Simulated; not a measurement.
# C₄H₁₃AlO: single points with varied inputs

How do the results and run time of C₄H₁₃AlO respond when the settings are drawn wide?

The runs use an electronic-structure code, Gaussian basis; the settings change from run to run.

1 further run of the same task is left out (it didn't finish). Runs told in other sessions of the task aren't counted.

## 1. The molecule

The geometry comes from an earlier relaxation with PBE0-D4 in a triple-zeta def2 set; it is a stationary point, not always the lowest conformer.

19 atoms, charge 0, spin multiplicity 1.

Atoms are counted from 1 here; the program's logs count them from 0.

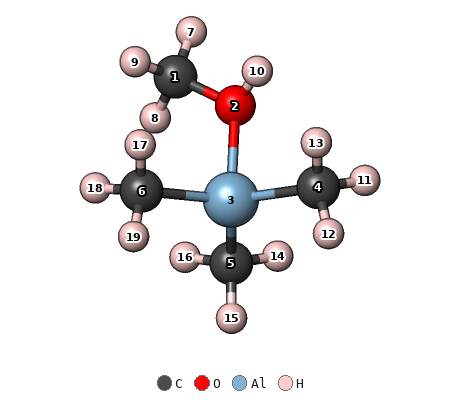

The structure; carbon dark grey, oxygen red, aluminium light blue, hydrogen pink; atoms are numbered from 1 in the order of the file.

As a file:

```xyz
19
C4H13AlO
C     0.73368    2.09489   -0.79755
O     0.97221    0.68480   -0.80414
Al   -0.24117   -0.59163    0.17975
C     1.00750   -2.12461    0.13158
C    -1.80923   -0.59534   -1.01618
C    -0.43838    0.34179    1.91384
H     1.36213    2.57936   -1.54577
H    -0.31307    2.23019   -1.06097
H     0.91650    2.51598    0.19239
H     1.89610    0.49073   -0.61735
H     1.25201   -2.44378   -0.88764
H     0.56593   -2.99573    0.62894
H     1.95325   -1.93255    0.65350
H    -1.55853   -0.91162   -2.03413
H    -2.57290   -1.29128   -0.65011
H    -2.30043    0.38181   -1.08769
H     0.52122    0.55302    2.40057
H    -0.98419    1.28924    1.83999
H    -1.00463   -0.27989    2.61729
```

## 2. PBE/6-31G*

This run has a grid of angular degree 11, D3(BJ) with three-body dispersion.

in.yaml reads:

```yaml
crystal:
  periodic: [false, false, false]
  atoms:
    - {symbol: C, position_ang: [0.733678, 2.094893, -0.797554]}
    - {symbol: O, position_ang: [0.972206, 0.684797, -0.804143]}
    - {symbol: Al, position_ang: [-0.241172, -0.591628, 0.179753]}
    - {symbol: C, position_ang: [1.007497, -2.124609, 0.131576]}
    - {symbol: C, position_ang: [-1.809225, -0.595340, -1.016177]}
    - {symbol: C, position_ang: [-0.438379, 0.341790, 1.913838]}
    - {symbol: H, position_ang: [1.362134, 2.579364, -1.545771]}
    - {symbol: H, position_ang: [-0.313073, 2.230192, -1.060972]}
    - {symbol: H, position_ang: [0.916498, 2.515980, 0.192388]}
    - {symbol: H, position_ang: [1.896100, 0.490730, -0.617349]}
    - {symbol: H, position_ang: [1.252011, -2.443782, -0.887641]}
    - {symbol: H, position_ang: [0.565935, -2.995732, 0.628939]}
    - {symbol: H, position_ang: [1.953255, -1.932548, 0.653497]}
    - {symbol: H, position_ang: [-1.558529, -0.911616, -2.034134]}
    - {symbol: H, position_ang: [-2.572901, -1.291281, -0.650106]}
    - {symbol: H, position_ang: [-2.300431, 0.381814, -1.087693]}
    - {symbol: H, position_ang: [0.521216, 0.553025, 2.400573]}
    - {symbol: H, position_ang: [-0.984188, 1.289245, 1.839989]}
    - {symbol: H, position_ang: [-1.004630, -0.279894, 2.617291]}
basis:
  gaussian: {orbitals: "6-31G*", final_grid: {core_spheres: 5, valence_spheres: 4, degree: 11}}
hamiltonian: {xc: {name: PBE}, dispersion: d3bjatm}
output: {forces: true}
```

On the command line:

```sh
$ dft run in.yaml --threads 4 --pin off --events-out ev --progress --plain --max-ram 11315MiB
```

What it wrote (excerpt; [...] marks lines left out):

```text
Functional definition: PBE
  name "PBE"
  cite "Perdew, Burke & Ernzerhof, Phys. Rev. Lett. 77, 3865 (1996) doi:10.1103/PhysRevLett.77.3865"
  parent pbe
[...]
1595 factors; their error is unknown
[...]
mean field -12991.69772218 eV, -477.4360852011 hartree, gradient 3.0e-5 eV, S^2 0.000000; 0 other end points of the search recorded, 0 dependent functions left out
[...]
reference -12991.69777738 eV, -477.4360872298 hartree; 29, 29 occupied and 91, 91 virtual orbitals, 1595 factors
Total energy: -12992.08437433 eV, -477.4502944056 hartree
Atom 0 at     0.733678     2.094893    -0.797554 Å, force    -0.008486     0.391635     0.140079 eV/Å
Atom 1 at     0.972206     0.684797    -0.804143 Å, force    -0.623933    -0.254369    -0.493704 eV/Å
Atom 2 at    -0.241172    -0.591628     0.179753 Å, force    -0.187461    -0.149686     0.138032 eV/Å
Atom 3 at     1.007497    -2.124609     0.131576 Å, force    -0.063024     0.243098     0.163060 eV/Å
Atom 4 at    -1.809225    -0.595340    -1.016177 Å, force     0.325281    -0.067320     0.219371 eV/Å
Atom 5 at    -0.438379     0.341790     1.913838 Å, force     0.072486    -0.032545    -0.151126 eV/Å
Atom 6 at     1.362134     2.579364    -1.545771 Å, force     0.252314     0.163237    -0.256964 eV/Å
Atom 7 at    -0.313073     2.230192    -1.060972 Å, force    -0.372331     0.013735    -0.138879 eV/Å
Atom 8 at     0.916498     2.515980     0.192388 Å, force     0.128184     0.024918     0.307340 eV/Å
Atom 9 at     1.896100     0.490730    -0.617349 Å, force     0.798694    -0.109424     0.267363 eV/Å
Atom 10 at     1.252011    -2.443782    -0.887641 Å, force     0.064842    -0.127765    -0.394787 eV/Å
Atom 11 at     0.565935    -2.995732     0.628939 Å, force    -0.113188    -0.296434     0.130745 eV/Å
Atom 12 at     1.953255    -1.932548     0.653497 Å, force     0.322742     0.011623     0.139214 eV/Å
Atom 13 at    -1.558529    -0.911616    -2.034134 Å, force    -0.003492    -0.085197    -0.405458 eV/Å
Atom 14 at    -2.572901    -1.291281    -0.650106 Å, force    -0.318481    -0.213099     0.095556 eV/Å
Atom 15 at    -2.300431     0.381814    -1.087693 Å, force    -0.197892     0.317167    -0.085989 eV/Å
Atom 16 at     0.521216     0.553025     2.400573 Å, force     0.294919     0.061000     0.115817 eV/Å
Atom 17 at    -0.984188     1.289245     1.839989 Å, force    -0.167848     0.310959     0.001157 eV/Å
Atom 18 at    -1.004630    -0.279894     2.617291 Å, force    -0.203328    -0.201535     0.209173 eV/Å
Dipole moment:     0.573092     0.689246    -0.254820 e Å
```

Run time: 0.4 s. Hardware: 4 threads of AMD EPYC 9R45, shared host.

Largest force 0.849 eV/Å, dipole 4.48 D.

## 3. PBEsol/pcseg-2

Set apart from the defaults: density fitting with cc-pVTZ-jkfit, finite nuclei, the search for lower states set to off.

Changes to in.yaml since step 2:

```diff
@@ -23,4 +23,5 @@
 basis:
-  gaussian: {orbitals: "6-31G*", final_grid: {core_spheres: 5, valence_spheres: 4, degree: 11}}
-hamiltonian: {xc: {name: PBE}, dispersion: d3bjatm}
+  gaussian: {orbitals: pcseg-2, fitting: {mean_field: cc-pVTZ-jkfit}, nuclear_model: gaussian}
+hamiltonian: {xc: {name: PBEsol}}
+scf: {lower_state_search: off}
 output: {forces: true}
```

Launched as before.

What it wrote (excerpt; [...] marks lines left out):

```text
Functional definition: PBEsol
  name "PBEsol"
  cite "Perdew et al., Phys. Rev. Lett. 100, 136406 (2008) doi:10.1103/PhysRevLett.100.136406"
  cite "Perdew, Burke & Ernzerhof, Phys. Rev. Lett. 77, 3865 (1996) doi:10.1103/PhysRevLett.77.3865"
  parent pbesol
[...]
906 factors; integrals over basis functions are off by at most 7.8e-1 eV
[...]
mean field -12955.78814717 eV, -476.1164326600 hartree, gradient 3.7e-6 eV, S^2 0.000000; 0 other end points of the search recorded, 0 dependent functions left out
[...]
reference -12955.78821403 eV, -476.1164351170 hartree; 29, 29 occupied and 337, 337 virtual orbitals, 906 factors
Total energy: -12955.78821403 eV, -476.1164351170 hartree
Atom 0 at     0.733678     2.094893    -0.797554 Å, force     0.068319    -0.108062     0.011416 eV/Å
Atom 1 at     0.972206     0.684797    -0.804143 Å, force    -0.462659    -0.132785    -0.125518 eV/Å
[...]
Atom 11 at     0.565935    -2.995732     0.628939 Å, force    -0.119515    -0.226738     0.132837 eV/Å
Atom 12 at     1.953255    -1.932548     0.653497 Å, force     0.247091     0.044429     0.144749 eV/Å
Atom 13 at    -1.558529    -0.911616    -2.034134 Å, force     0.067469    -0.089791    -0.268941 eV/Å
Atom 14 at    -2.572901    -1.291281    -0.650106 Å, force    -0.198255    -0.182112     0.101273 eV/Å
Atom 15 at    -2.300431     0.381814    -1.087693 Å, force    -0.135439     0.257921    -0.016095 eV/Å
Atom 16 at     0.521216     0.553025     2.400573 Å, force     0.253050     0.050011     0.135105 eV/Å
Atom 17 at    -0.984188     1.289245     1.839989 Å, force    -0.150506     0.250220    -0.018274 eV/Å
Atom 18 at    -1.004630    -0.279894     2.617291 Å, force    -0.150653    -0.165741     0.184151 eV/Å
Dipole moment:     0.561228     0.683169    -0.262252 e Å
Checks for a lower state left out: stability, starts, cluster_reference, orbital_swaps, neighbouring_geometries, increment
```

It took 1.2 s on 4 threads of AMD EPYC 9R45, shared host; peak memory 0.73 GiB.

Largest force 0.544 eV/Å, dipole 4.43 D.

## 4. wB97X/def2-TZVP

Options: unrestricted orbitals.

Changes to in.yaml since step 3:

```diff
@@ -23,5 +23,4 @@
 basis:
-  gaussian: {orbitals: pcseg-2, fitting: {mean_field: cc-pVTZ-jkfit}, nuclear_model: gaussian}
-hamiltonian: {xc: {name: PBEsol}}
-scf: {lower_state_search: off}
-output: {forces: true}
+  gaussian: {orbitals: def2-TZVP}
+magnetization: {spin_polarized: true, initial_magnetization: 0}
+hamiltonian: {xc: {name: wB97X}}
```

The command is unchanged.

What it wrote (excerpt; [...] marks lines left out):

```text
Functional definition: wB97X
  name "wB97X"
  cite "Chai & Head-Gordon, J. Chem. Phys. 128, 084106 (2008) doi:10.1063/1.2834918"
  cite "Becke, J. Chem. Phys. 107, 8554 (1997) doi:10.1063/1.475007"
[...]
  # The coefficients of nought are those of the uniform gas.
[...]
      + exact_x_lr(omega)
[...]
      + integral(e_c_pw_opposite_spin*poly(b97_u_opposite, 1, cos1, cos2, cos3, cos4))
1702 factors; their error is unknown
519 factors; integrals over basis functions are off by at most 8.6e-6 eV
[...]
mean field -13006.16554328 eV, -477.9677678200 hartree, gradient 5.4e-5 eV, S^2 0.000000; 0 other end points of the search recorded, 0 dependent functions left out
reference -13006.16549976 eV, -477.9677662205 hartree; 29, 29 occupied and 241, 241 virtual orbitals, 1702 factors
Total energy: -13006.16549976 eV, -477.9677662205 hartree
```

Run time: 7.5 s. Hardware: 4 threads of AMD EPYC 9R45, shared host; peak memory 1.5 GiB.

⟨S²⟩ 0.000.

## 5. revPBE/def2-TZVPD

Options: atoms shaken by 0.03 Å, high accuracy.

in.yaml reads:

```yaml
crystal:
  periodic: [false, false, false]
  atoms:
    - {symbol: C, position_ang: [0.777429, 2.105653, -0.799125]}
    - {symbol: O, position_ang: [0.962744, 0.706267, -0.758038]}
    - {symbol: Al, position_ang: [-0.267605, -0.639636, 0.150301]}
    - {symbol: C, position_ang: [1.025748, -2.168160, 0.205878]}
    - {symbol: C, position_ang: [-1.813401, -0.576424, -1.030031]}
    - {symbol: C, position_ang: [-0.461672, 0.381382, 1.925564]}
    - {symbol: H, position_ang: [1.306283, 2.635724, -1.597266]}
    - {symbol: H, position_ang: [-0.316112, 2.202247, -1.032209]}
    - {symbol: H, position_ang: [0.894288, 2.528334, 0.238150]}
    - {symbol: H, position_ang: [1.859125, 0.477815, -0.560240]}
    - {symbol: H, position_ang: [1.257648, -2.439892, -0.896713]}
    - {symbol: H, position_ang: [0.558551, -3.002167, 0.595501]}
    - {symbol: H, position_ang: [1.934651, -1.921834, 0.647880]}
    - {symbol: H, position_ang: [-1.556302, -0.872342, -1.999918]}
    - {symbol: H, position_ang: [-2.593741, -1.279426, -0.645958]}
    - {symbol: H, position_ang: [-2.285429, 0.408509, -1.125279]}
    - {symbol: H, position_ang: [0.538766, 0.603564, 2.425320]}
    - {symbol: H, position_ang: [-0.949816, 1.202363, 1.850490]}
    - {symbol: H, position_ang: [-1.073670, -0.233053, 2.599676]}
basis:
  gaussian: {orbitals: def2-TZVPD}
hamiltonian: {xc: {name: revPBE}}
accuracy: high
```

Same command.

What it wrote:

```text
Functional definition: revPBE
  name "revPBE"
  cite "Zhang & Yang, Phys. Rev. Lett. 80, 890 (1998) doi:10.1103/PhysRevLett.80.890"
  cite "Perdew, Burke & Ernzerhof, Phys. Rev. Lett. 77, 3865 (1996) doi:10.1103/PhysRevLett.77.3865"
  parameter kappa = 1.245
  parameter beta = 0.06672455060314922
  exchange = pbe_x(kappa = kappa, mu = beta*pi^2/3)
  correlation = pbe_c(beta = beta)
5884 factors; integrals over basis functions are off by at most 6.1e-9 eV
mean field evaluation 1: about -12971.7529 eV, gradient 1.2e2 eV
mean field evaluation 2: about -12888.6965 eV, gradient 1.8e2 eV
mean field evaluation 4: about -13002.6824 eV, gradient 1.6e1 eV
mean field evaluation 8: about -13003.2879 eV, gradient 6.7e-1 eV
mean field evaluation 16: about -13003.2899 eV, gradient 3.4e-4 eV
mean field -13003.28988520 eV, -477.8620893345 hartree, gradient 3.0e-8 eV, S^2 0.000000; 0 other end points of the search recorded, 0 dependent functions left out
reference -13003.28989371 eV, -477.8620896475 hartree; 29, 29 occupied and 319, 319 virtual orbitals, 5884 factors
Total energy: -13003.28989371 eV, -477.8620896475 hartree
```

It took 13 s on 4 threads of AMD EPYC 9R45, shared host; peak memory 4.2 GiB.

## 6. wPBEh/cc-pVDZ

Set apart from the defaults: relativity set to scalar, high accuracy.

in.yaml reads:

```yaml
crystal:
  periodic: [false, false, false]
  atoms:
    - {symbol: C, position_ang: [0.733678, 2.094893, -0.797554]}
    - {symbol: O, position_ang: [0.972206, 0.684797, -0.804143]}
    - {symbol: Al, position_ang: [-0.241172, -0.591628, 0.179753]}
    - {symbol: C, position_ang: [1.007497, -2.124609, 0.131576]}
    - {symbol: C, position_ang: [-1.809225, -0.595340, -1.016177]}
    - {symbol: C, position_ang: [-0.438379, 0.341790, 1.913838]}
    - {symbol: H, position_ang: [1.362134, 2.579364, -1.545771]}
    - {symbol: H, position_ang: [-0.313073, 2.230192, -1.060972]}
    - {symbol: H, position_ang: [0.916498, 2.515980, 0.192388]}
    - {symbol: H, position_ang: [1.896100, 0.490730, -0.617349]}
    - {symbol: H, position_ang: [1.252011, -2.443782, -0.887641]}
    - {symbol: H, position_ang: [0.565935, -2.995732, 0.628939]}
    - {symbol: H, position_ang: [1.953255, -1.932548, 0.653497]}
    - {symbol: H, position_ang: [-1.558529, -0.911616, -2.034134]}
    - {symbol: H, position_ang: [-2.572901, -1.291281, -0.650106]}
    - {symbol: H, position_ang: [-2.300431, 0.381814, -1.087693]}
    - {symbol: H, position_ang: [0.521216, 0.553025, 2.400573]}
    - {symbol: H, position_ang: [-0.984188, 1.289245, 1.839989]}
    - {symbol: H, position_ang: [-1.004630, -0.279894, 2.617291]}
basis:
  gaussian: {orbitals: cc-pVDZ}
hamiltonian: {xc: {name: wPBEh}, pseudopotentials: {relativity: scalar}}
accuracy: high
output: {forces: true}
```

The command is unchanged.

What it wrote (excerpt; [...] marks lines left out):

```text
Functional definition: wPBEh
  name "wPBEh"
  cite "Heyd, Scuseria & Ernzerhof, J. Chem. Phys. 118, 8207 (2003) doi:10.1063/1.1564060"
  cite "Krukau, Vydrov, Izmaylov & Scuseria, J. Chem. Phys. 125, 224106 (2006) doi:10.1063/1.2404663"
  cite "Heyd & Scuseria, J. Chem. Phys. 120, 7274 (2004) doi:10.1063/1.1668634"
  cite "Ernzerhof & Perdew, J. Chem. Phys. 109, 3313 (1998) doi:10.1063/1.476928"
  cite "Perdew, Burke & Ernzerhof, Phys. Rev. Lett. 77, 3865 (1996) doi:10.1103/PhysRevLett.77.3865"
  parent pbe
[...]
3780 factors; integrals over basis functions are off by at most 9.3e-9 eV
137 factors; integrals over basis functions are off by at most 2.3e-9 eV
[...]
mean field -13008.78471402 eV, -478.0640205692 hartree, gradient 8.9e-8 eV, S^2 0.000000; 0 other end points of the search recorded, 0 dependent functions left out
[...]
Atom 9 at     1.896100     0.490730    -0.617349 Å, force     0.248895    -0.011766     0.044335 eV/Å
Atom 10 at     1.252011    -2.443782    -0.887641 Å, force     0.067218    -0.100600    -0.273343 eV/Å
Atom 11 at     0.565935    -2.995732     0.628939 Å, force    -0.122768    -0.239236     0.138455 eV/Å
Atom 12 at     1.953255    -1.932548     0.653497 Å, force     0.257523     0.039496     0.142972 eV/Å
Atom 13 at    -1.558529    -0.911616    -2.034134 Å, force     0.057078    -0.096218    -0.276555 eV/Å
Atom 14 at    -2.572901    -1.291281    -0.650106 Å, force    -0.207929    -0.189138     0.098657 eV/Å
Atom 15 at    -2.300431     0.381814    -1.087693 Å, force    -0.145131     0.261220    -0.021486 eV/Å
Atom 16 at     0.521216     0.553025     2.400573 Å, force     0.254565     0.055608     0.148680 eV/Å
Atom 17 at    -0.984188     1.289245     1.839989 Å, force    -0.153048     0.256783    -0.007495 eV/Å
Atom 18 at    -1.004630    -0.279894     2.617291 Å, force    -0.153934    -0.172252     0.191222 eV/Å
Dipole moment:     0.570073     0.702620    -0.265062 e Å
```

It took 4.8 s on 4 threads of AMD EPYC 9R45, shared host; peak memory 0.95 GiB.

Largest force 0.302 eV/Å, dipole 4.53 D.

## 7. wB97X/def2-mTZVPP

Options: charge +1, multiplicity 2, relativity set to scalar.

Changes to in.yaml since step 6:

```diff
@@ -23,5 +23,6 @@
 basis:
-  gaussian: {orbitals: cc-pVDZ}
-hamiltonian: {xc: {name: wPBEh}, pseudopotentials: {relativity: scalar}}
-accuracy: high
+  gaussian: {orbitals: def2-mTZVPP}
+total_charge: 1
+magnetization: {spin_polarized: true, initial_magnetization: 1}
+hamiltonian: {xc: {name: wB97X}, pseudopotentials: {relativity: scalar}}
 output: {forces: true}
```

Launched as before.

What it wrote (excerpt; [...] marks lines left out):

```text
Functional definition: wB97X
  name "wB97X"
  cite "Chai & Head-Gordon, J. Chem. Phys. 128, 084106 (2008) doi:10.1063/1.2834918"
  cite "Becke, J. Chem. Phys. 107, 8554 (1997) doi:10.1063/1.475007"
[...]
  # The coefficients of nought are those of the uniform gas.
[...]
      + exact_x_lr(omega)
[...]
      + integral(e_c_pw_opposite_spin*poly(b97_u_opposite, 1, cos1, cos2, cos3, cos4))
1745 factors; integrals over basis functions are off by at most 1.3e-3 eV
428 factors; integrals over basis functions are off by at most 6.1e-6 eV
[...]
mean field -13010.44285076 eV, -478.1249559707 hartree, gradient 3.9e-6 eV, S^2 0.764456; 2 other end points of the search recorded, 0 dependent functions left out
[...]
reference -13010.44281339 eV, -478.1249545974 hartree; 29, 28 occupied and 158, 159 virtual orbitals, 1745 factors
Total energy: -13010.44281339 eV, -478.1249545974 hartree
[...]
Atom 9 at     1.896100     0.490730    -0.617349 Å, force     0.230445    -0.048108    -0.159067 eV/Å
Atom 10 at     1.252011    -2.443782    -0.887641 Å, force    -0.098336     0.185664    -0.049916 eV/Å
Atom 11 at     0.565935    -2.995732     0.628939 Å, force     0.058412     0.009012    -0.014396 eV/Å
Atom 12 at     1.953255    -1.932548     0.653497 Å, force    -0.028796    -0.070214    -0.055256 eV/Å
Atom 13 at    -1.558529    -0.911616    -2.034134 Å, force     0.797978    -0.032110     0.217112 eV/Å
Atom 14 at    -2.572901    -1.291281    -0.650106 Å, force     0.245231    -0.019323     0.301435 eV/Å
Atom 15 at    -2.300431     0.381814    -1.087693 Å, force     0.132851    -0.031479     0.099077 eV/Å
Atom 16 at     0.521216     0.553025     2.400573 Å, force     0.430548    -0.404837    -0.814054 eV/Å
Atom 17 at    -0.984188     1.289245     1.839989 Å, force    -0.024195    -0.154286    -0.603299 eV/Å
Atom 18 at    -1.004630    -0.279894     2.617291 Å, force    -0.059920    -0.458355    -0.541093 eV/Å
Dipole moment:    -0.003073     0.588941     0.262731 e Å
```

It took 15 s on 4 threads of AMD EPYC 9R45, shared host; peak memory 1.1 GiB.

Largest force 3.480 eV/Å, ⟨S²⟩ 0.764.

## 8. B97M-V/def2-SVPD

Set apart from the defaults: density fitting with cc-pVTZ-jkfit, a point charge of 2.00 e beside it, the search for lower states set to full.

Changes to in.yaml since step 7:

```diff
@@ -23,6 +23,5 @@
 basis:
-  gaussian: {orbitals: def2-mTZVPP}
-total_charge: 1
-magnetization: {spin_polarized: true, initial_magnetization: 1}
-hamiltonian: {xc: {name: wB97X}, pseudopotentials: {relativity: scalar}}
+  gaussian: {orbitals: def2-SVPD, fitting: {mean_field: cc-pVTZ-jkfit}, point_charges: [{charge: 2.00, position_ang: [4.693, -0.437, 0.639]}]}
+hamiltonian: {xc: {name: B97M-V}}
+scf: {lower_state_search: full}
 output: {forces: true}
```

The command is unchanged.

What it wrote (excerpt; [...] marks lines left out):

```text
Functional definition: B97M-V
  name "B97M-V"
  cite "Mardirossian & Head-Gordon, J. Chem. Phys. 142, 074111 (2015) doi:10.1063/1.4907719"
  cite "Becke, J. Chem. Phys. 107, 8554 (1997) doi:10.1063/1.475007"
  cite "Vydrov & Van Voorhis, J. Chem. Phys. 133, 244103 (2010) doi:10.1063/1.3521275"
  # Of w^i u^j: cxij and so on, Table III.
[...]
  gx(w, u) = cx00 + cx01*u + cx02*u^2 + (cx10 + cx11*u)*w
  gss(w, u) = css00 + css02*u^2 + css10*w + (css32*w^3 + css42*w^4)*u^2
  gos(w, u) = cos00 + cos01*u + cos03*u^3 + cos10*w + cos32*w^3*u^2
[...]
      + integral(e_c_pw_mod_opposite_spin*gos(b97_w_opposite, b97_u_opposite)) + vv10(b, c)
906 factors; integrals over basis functions are off by at most 1.2e-1 eV
[...]
mean field -12997.18769363 eV, -477.6378379305 hartree, gradient 3.3e-5 eV, S^2 0.000000; 4 other end points of the search recorded, 0 dependent functions left out
[...]
Atom 9 at     1.896100     0.490730    -0.617349 Å, force     0.802157    -0.133764     0.246233 eV/Å
Atom 10 at     1.252011    -2.443782    -0.887641 Å, force     0.035872    -0.081202    -0.036312 eV/Å
Atom 11 at     0.565935    -2.995732     0.628939 Å, force     0.177395    -0.094318     0.051785 eV/Å
Atom 12 at     1.953255    -1.932548     0.653497 Å, force     1.834960     1.206140     0.253519 eV/Å
Atom 13 at    -1.558529    -0.911616    -2.034134 Å, force     0.407567    -0.072036     0.037956 eV/Å
Atom 14 at    -2.572901    -1.291281    -0.650106 Å, force     0.153473    -0.086389     0.343140 eV/Å
Atom 15 at    -2.300431     0.381814    -1.087693 Å, force     0.172313     0.144151     0.226411 eV/Å
Atom 16 at     0.521216     0.553025     2.400573 Å, force     0.543465    -0.116190    -0.316632 eV/Å
Atom 17 at    -0.984188     1.289245     1.839989 Å, force    -0.017597     0.027775     0.003540 eV/Å
Atom 18 at    -1.004630    -0.279894     2.617291 Å, force    -0.049726    -0.057638    -0.038567 eV/Å
Dipole moment:    -2.136575     0.739163    -0.621460 e Å
```

It took 17 s on 4 threads of AMD EPYC 9R45, shared host; peak memory 0.63 GiB.

Largest force 2.210 eV/Å, dipole 11.26 D.

[end of part 1 of 2]
